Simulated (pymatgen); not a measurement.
# Site occupancy in a powder pattern: Te for S in CdPS₃

CdPS₃ in the trigonal space group R3; a = 6.224 Å and c = 19.490 Å. Kinematic patterns for neutrons of 1.594 Å, with 50 % of the S atoms replaced at random by Te. Each pattern is scaled to its strongest line.

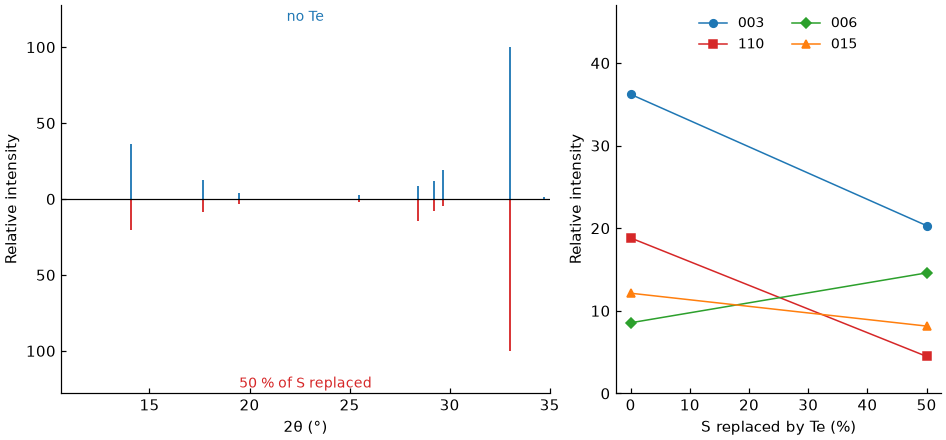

(003) at 14.09° changes most, from 36 % of the strongest line to 20 %. The cell was kept fixed, so the lines stay where they are; in a real solid solution the lattice constants would change too and shift them.

Unless a measurement is named, the values are calculated.

What the underlying runs cost (pymatgen, neutron powder pattern, CdPS3): 2 runs, 1.2 to 1.3 s each, on 1 thread of Arm Neoverse V2, shared host.
